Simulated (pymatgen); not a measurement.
# Li₂Cr₂O₇: X-ray and neutron lines compared

Li₂Cr₂O₇ in the monoclinic space group C2/c, with a = 7.395 Å, b = 8.199 Å, c = 9.956 Å and β = 111.6° (computed by DFT). The two patterns below are simulations from the same structure, for Co Kα₁ radiation (1.7890 Å) and neutrons of 1.225 Å (without magnetic scattering). The axis Q = 4π sin θ/λ doesn’t depend on the wavelength, so lines of the same planes stand at the same place.

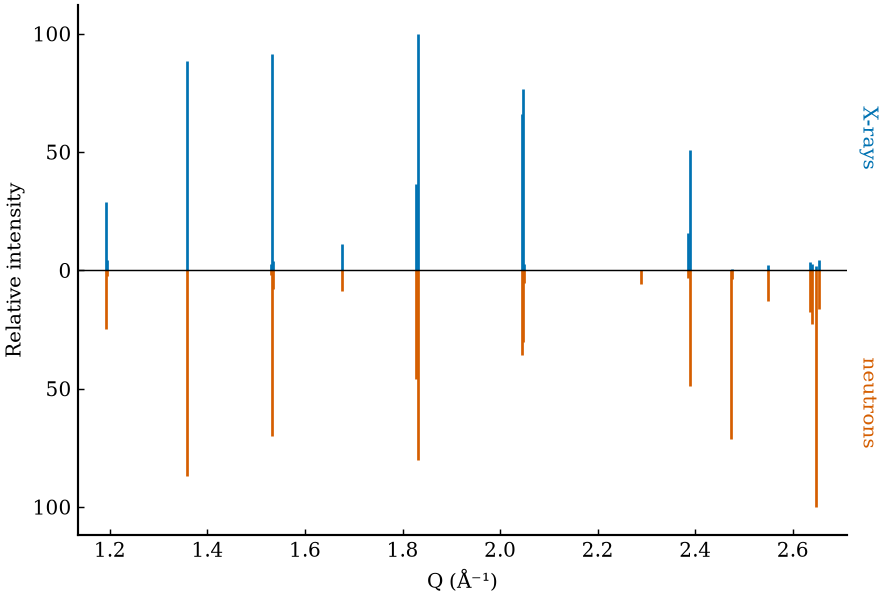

In the range that both cover, (202̄) (d = 3.430 Å) is the strongest line with X-rays and (202) (d = 2.372 Å) with neutrons. (202) goes from 2 % with X-rays to 100 % with neutrons. (022) goes from 76 % with X-rays to 30 % with neutrons. X-rays scatter from electrons, so Cr with 24 of them outweighs Li with 3, and the atoms' scattering falls off towards high Q. Neutrons scatter from nuclei, without such a fall-off, and with scattering lengths that have nothing to do with the number of electrons: 3.6 fm for Cr, 5.8 fm for O and −1.9 fm for Li. The negative sign of Li means a phase opposite to that of the other nuclei. The X-ray pattern was computed with B factors of 0.8 to 1.1 Å², the neutron pattern with the atoms at rest. Both patterns are scaled to their strongest line in the range shown; lines under about 1 % are missing. Whether Li₂Cr₂O₇ takes this structure at room conditions isn't tested here.

Run times and hardware (pymatgen, Li2Cr2O7), all on 1 thread of Arm Neoverse V2, shared host:

| run | wall time |
| --- | --- |
| X-ray powder pattern | 1.2 s |
| neutron powder pattern | 1.2 s |
